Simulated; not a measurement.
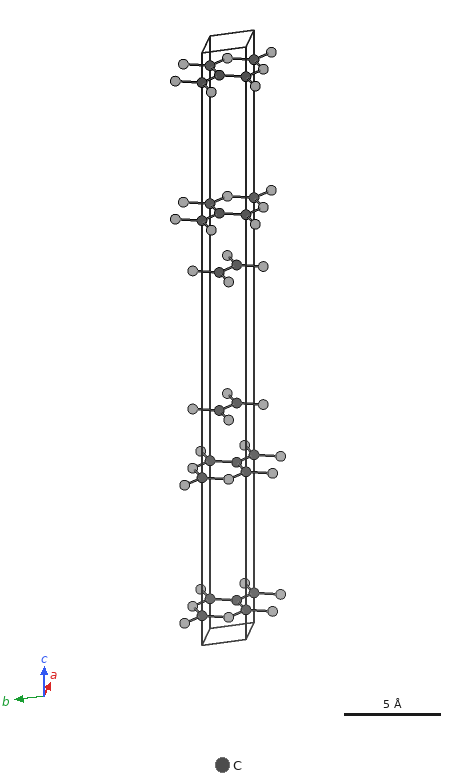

Figure 1. The structure (ball-and-stick view of the cell 3 times as large as that of the calculation, set on its symmetry axes, seen at an oblique angle; neighbours outside the cell are drawn fainter). An atom can appear more than once, as a periodic image. Near neighbours in the periodic cell (some may lie outside the picture): C has 3 C at 1.42 Å.

# Single-point calculation, with input and output: C

The run: single-point calculation of C (R-3m, 4 atoms in the cell). Method and program: DFT PBE, scalar-relativistic, plane waves, PAW, no spin polarisation.

The structure derives from an entry of the Crystallography Open Database.

### Input file
```yaml
crystal:
  lattice:
    - [1.2299994602, 0.7101405194, 11.15]
    - [-1.2299994602, 0.7101405194, 11.15]
    - [0.0, -1.4202810389, 11.15]
  atoms:
    - { symbol: C, position: [0.05, 0.05, 0.05] }
    - { symbol: C, position: [0.95, 0.95, 0.95] }
    - { symbol: C, position: [0.283, 0.283, 0.283] }
    - { symbol: C, position: [0.717, 0.717, 0.717] }
basis:
  ecutwfc: 420
kpoints:
  mp_grid: { grid: [12, 12, 12] }
hamiltonian:
  xc: pbe
scf:
  occupations: { method: gaussian, width: 0.1 }
output:
  forces: true
  stress: true
  eigenvalues: true
```

Run on 1 thread of Intel Xeon @ 2.50GHz (Skylake/Cascade Lake), 189 GiB of memory available, shared host.

Launched with:
```bash
dft run input.yaml --threads 1 --pin off --max-ram 2560MiB --backend cpu --events-out ev --progress --plain --runs-dir out
```

### Log
```
basis.fft_grid_basis auto: the FFT boxes are laid along the combinations [[1, 0, -1], [0, 1, -1], [0, 0, 1]] of the cell's own vectors, 2.460, 2.460 and 11.240 Å long. The dense box has 18×18×80 points. Along the cell's own vectors, as sized, it would have 80×80×80, 19.75 times as many. Of the 12 symmetry operations that the crystal satisfies within crystal.symmetry.tolerance (time reversal apart; of a slab, those that keep its plane) the dense box along the cell's own vectors carries 12, and the one as laid loses 8 of those. basis.fft_grid_basis: typed keeps the cell's own vectors: state it where this run's energies or levels are differenced outside the engine with another run's, or held beside a run that keeps those vectors.
Engine: dft, x86_64-unknown-linux-gnu
Pseudopotentials: kind: paw
Pseudopotential: C, paw, valence charge 4, recommended cutoff 420 eV (normal), C.paw
Functional definition: PBE
  parameter kappa = 0.804
  parameter beta = 0.06672455060314922
  exchange = pbe_x(kappa = kappa, mu = beta*pi^2/3)
  correlation = pbe_c(beta = beta)
Crystal: 4 atoms, lattice volume = 58.435 Å³
Basis set: ecut = 420 eV, 1117 PW (Γ), FFT grids on a1−a3, a2−a3, a3, exchange–correlation on 36×36×160 points (8 copies of the dense FFT grid, shifted against one another)
Bands: 12, of which v1, the nominal top of the filled ones, is band 8 counted from 1 (7 counted from 0)
Symmetry: 12 space group operations
Space group: R-3m (ITA 166), of the structure as read, at distance tolerance 3.9e-5 Å
k-points: 189 of 1728
Non-local potential: C, projectors of the file, l = 0: 2, l = 1: 2, l = 2: 1
PAW form: soft (Blöchl's): semilocal exchange-correlation on the pseudo side does not see the compensation charge
PAW one-centre angular grid: C, 110 points (default); XC on 64 Gauss nodes
Initial density: superposition of atomic densities (neutral atoms: chi_scale 0, normalization atom), corrected by the library's trained network
Initial wavefunctions: pseudopotential atomic-orbital guess
Functional: x = pbe(κ = 0.804, μ = 0.2195149727645171), c = pbe(β = 0.06672455060314922)
SCF iter   1: F=—  HF=-1003.733525 eV  |F-HF|=—  |Δ(HF+E_count)|=         —  Δρ=2.68e-3  dr2=5.46e-3  ethr=1.77e-3  ⟨swp⟩=5.6  Hψ=14048  notcnv=0
preconditioner: auto → LDOS  [metal: Δε(μ)=0.000 eV  Ē_g=15.286 eV  σ=0.100 eV  W_gap=0.00  n_scr=6 (ndim 8)  ℏωp=19.4 eV  f_vac=0.397  D(μ)=0.31/eV (n_scr^D=2)  β→1.0]
SCF iter   2: F=—  HF=-1003.734065 eV  |F-HF|=—  |Δ(HF+E_count)|=   5.39e-4  Δρ=1.23e-3  dr2=2.75e-3  ethr=3.41e-5  ⟨swp⟩=2.1  Hψ=5684  notcnv=0
SCF iter   3: F=—  HF=-1003.733308 eV  |F-HF|=—  |Δ(HF+E_count)|=   7.57e-4  Δρ=3.84e-4  dr2=2.49e-4  ethr=1.72e-5  ⟨swp⟩=2.4  Hψ=3889  notcnv=0
SCF iter   4: F=—  HF=-1003.733286 eV  |F-HF|=—  |Δ(HF+E_count)|=   2.15e-5  Δρ=8.00e-5  dr2=3.69e-6  ethr=1.56e-6  ⟨swp⟩=2.2  Hψ=3399  notcnv=0
SCF iter   5: F=—  HF=-1003.733322 eV  |F-HF|=—  |Δ(HF+E_count)|=   3.57e-5  Δρ=3.23e-5  dr2=5.30e-7  ethr=2.31e-8  ⟨swp⟩=2.2  Hψ=4118  notcnv=0
SCF iter   6: F=-1003.733322 eV  HF=-1003.733322 eV  |F-HF|=3.17e-8  |Δ(HF+E_count)|=   6.60e-8  Δρ=4.37e-6  dr2=7.52e-9  ethr=6.25e-10  ⟨swp⟩=8.0  Hψ=12431  notcnv=0
SCF 1 converged in 6 iterations: F = -1003.733322 eV  dr2 = 7.52e-9
  greatest PAW one-centre occupation: 0.674 electrons in one spin orbital (limit 2), on the C atom at site 1 (counted from 0), in its partial waves of l = 0
SCF converged after 6 iterations
Free energy (F): -1003.733322 eV
Harris-Foulkes:  -1003.733322 eV  (|F-HF|=3.17e-8)
Internal energy: -1003.731755 eV  (E = F + TS)
E sigma→0 (E₀):  -1003.732538 eV
Entropy (-TS):   -0.001567 eV (-0.392 meV/atom)
Fermi energy:    2.542910 eV
--- Per-component energies (eV) ---
  E_band       = -105.884151
  E_kinetic    = 364.315766
  E_local      = -2333.905432  (includes V_loc(G=0)·N_el)
  E_nonlocal   = 109.385336
  E_hartree    = 1009.776389
  E_xc         = -192.172282
  E_vxc        = -237.934297  (∫ρ·V_xc dr)
  E_paw        = -397.447633  (= ΣΔE_a)
  E_vpaw       = -27.301566  (= ΣTr[D̂ρ^β])
  E_aug_tail   = 0.000030  (compensation charges beyond the density's cutoff)
  E_ewald      = 436.316071
  E_smearing   = -0.001567  (= −TS)
  E_closure    = 0.000000  (closes the sum)
  Σ components = -1003.733322   (vs F -1003.733322, Δ=0.00e0)
--- Forces (eV/Å), atoms counted from 1 ---
  atom   1  C      0.00000000    -0.00000000     0.22570504
  atom   2  C     -0.00000000     0.00000000    -0.22570504
  atom   3  C      0.00000000    -0.00000000     0.11980591
  atom   4  C     -0.00000000     0.00000000    -0.11980591
  max |Σ_I F_I| component: 1.39e-17 eV/Å
--- Stress (GPa, compression-positive) ---
        1.914768      -0.000000      -0.000000
       -0.000000       1.914768       0.000000
       -0.000000       0.000000       0.962761
  P = ⅓ Tr σ = 1.5974 GPa (15.974 kbar)
--- Band table (eV; the first three rows and the last of 189) ---
  k-point 0: bands = ["-17.0978", "-16.9480", "-5.5876", "-4.6171", "-0.4864", "-0.4864", "-0.4770", "-0.4770", "5.6239", "7.4901", "8.7672", "10.9219"]
  k-point 1: bands = ["-16.9324", "-16.7842", "-5.3877", "-4.4234", "-1.1438", "-1.1270", "-0.8302", "-0.8162", "5.8484", "7.6968", "8.9771", "10.9810"]
  k-point 2: bands = ["-16.4381", "-16.2944", "-4.7926", "-3.8482", "-2.7962", "-2.7640", "-1.6325", "-1.6128", "6.5214", "8.3150", "9.5975", "10.9084"]
  k-point 188: bands = ["-17.0978", "-16.9480", "-5.5871", "-4.6177", "-0.4861", "-0.4861", "-0.4774", "-0.4774", "5.9516", "6.5912", "10.2219", "10.9228"]
```

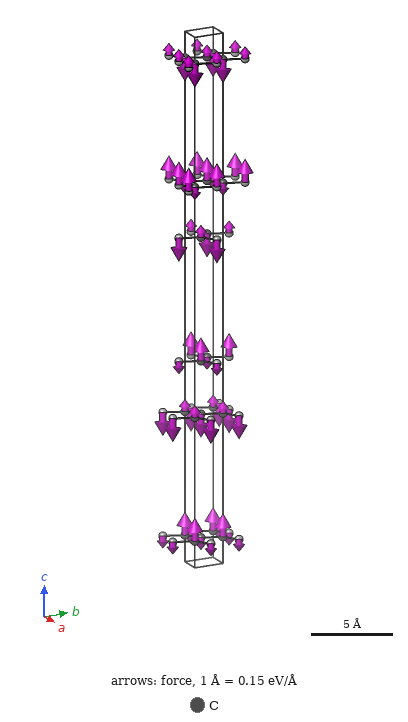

Figure 2. Forces on the atoms as pink arrows (ball-and-stick view of the cell 3 times as large as that of the calculation, set on its symmetry axes, seen slightly off an axis; neighbours outside the cell are drawn fainter). The largest act on C1, C2 (0.23 eV/Å); C3, C4 (0.12 eV/Å). Atoms are counted from 1 in the order of the input and aren't labelled in the picture. The geometry is not a stationary point of this energy.

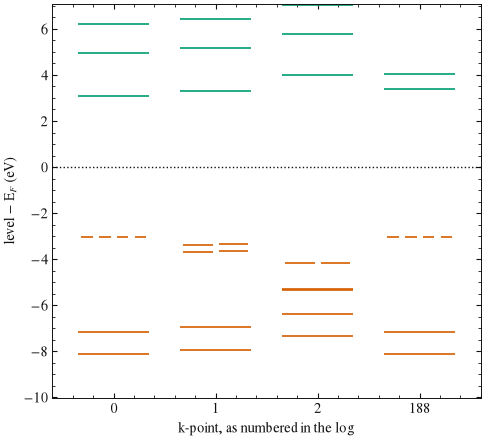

Figure 3. Kohn–Sham levels near the Fermi level (dotted) at the few k-points that the log prints; levels within 0.02 eV of each other stand side by side. The system is metallic on the full mesh.

### Key numbers

- outcome: converged
- space group (tolerance 0.01 Å): R-3m (166)
- electrons treated: 16
- free energy: −1003.7333 eV
- Fermi energy: 2.543 eV
- gap on the k-point mesh: none (metallic)
- pressure: 1.60 GPa
- largest force (length of the vector): 0.226 eV/Å
- wall time: 13 s
- peak memory: 0.41 GiB
